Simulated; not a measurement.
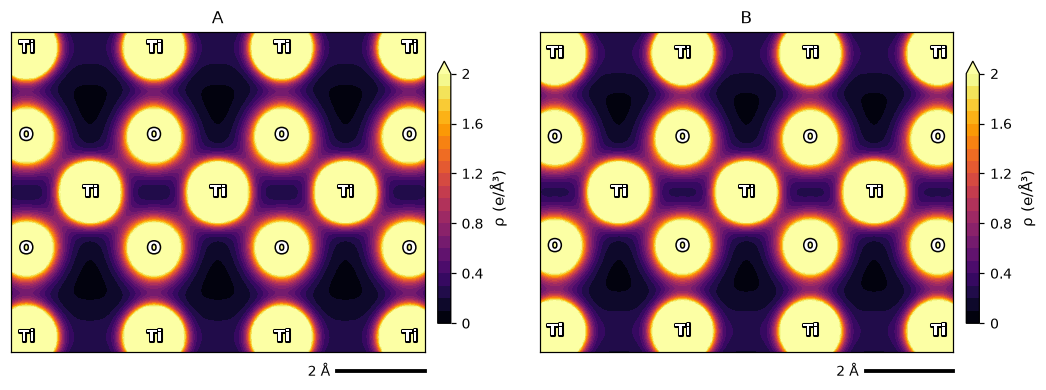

TiO2. The valence charge density (pseudo) of two cells that differ in size and shape, on the (110) plane of each (indices in the axes of the calculation cell), at one length scale and on one colour scale: A has 10.6 Å³ an atom and B 9.8.

Computed with DFT LDA, scalar-relativistic, plane waves, PAW.

Core electrons are frozen (PAW), and the valence fields are smoothed inside the atomic spheres.

> What changes from the larger cell to the smaller?

From the larger cell to the smaller, Ti–Ti goes from 2.92 to 2.92 Å, and the density at its midpoint from 0.25 to 0.28 e/Å³; Ti–O goes from 1.95 to 1.92 Å, and the density at its midpoint from 0.74 to 0.8 e/Å³; the pressure goes from −11 to 7 GPa; the Kohn–Sham gap goes from 1.8 eV to 1.9 eV.

PAW datasets: the set soft_1.

Cost: of two timed runs behind this (LDA single point; inputs of 6 atoms), the shorter needed 1.4 s of wall time and the longer 1.7 s, on 4 threads of Intel Xeon 6975P-C (Granite Rapids). The hosts were shared, so the times are rough. The program was a development build.
